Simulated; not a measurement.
# WC: a phonon dispersion with imaginary modes

WC (space group Fm3̄m, No. 225); a = 4.345 Å. The phonons were computed with PBEsol from force constants that density-functional perturbation theory gave on 4 × 4 × 4 wavevectors (a plane-wave cutoff of 420 eV and 16 × 16 × 16 k-points), at the computed lattice constants.

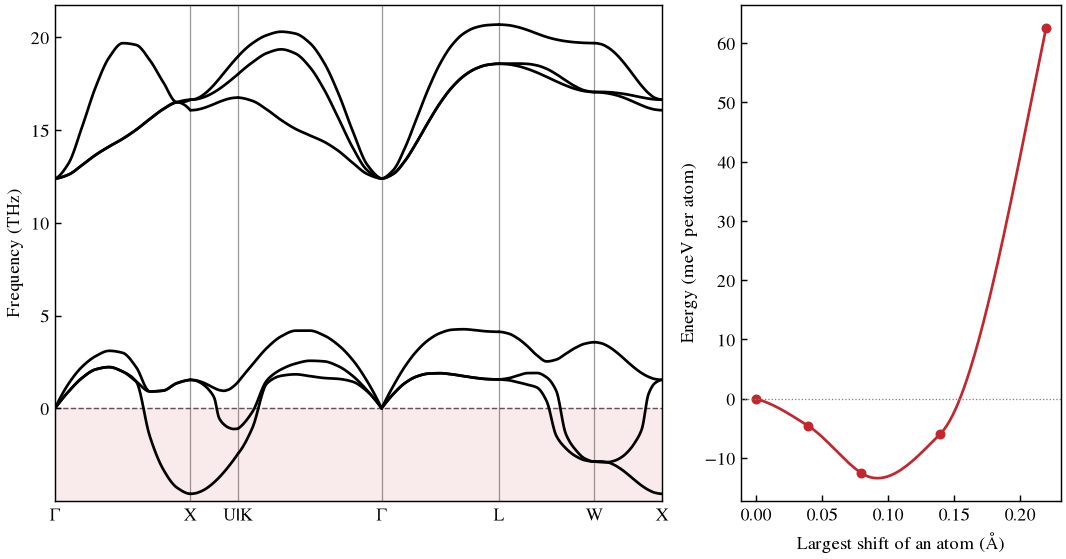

What lies below zero in the plot are imaginary frequencies. Two branches dip below zero; the softest mode has 4.61i THz, at X. A static lattice of this kind isn't a minimum of the energy with PBEsol: displacing the atoms along the softest mode lowers it. In it W has 92 % of the kinetic energy. The right-hand panel shows the energy as the atoms are moved along this pattern in the fixed cell: it falls to −12.5 meV per atom at a shift of about 0.08 Å and then rises again, one side of a double well. Interpolated over the whole Brillouin zone, roughly 12 % of the modes are imaginary. Vibrations at finite temperature, which this calculation leaves out, can still hold such a structure together.

Measured cost: 3.9 min on 4 threads of Arm Neoverse V2, shared host (DFPT phonons, PBEsol, WC, 2 atoms, k-mesh 16×16×16, cutoff 420 eV, q-mesh 4×4×4).
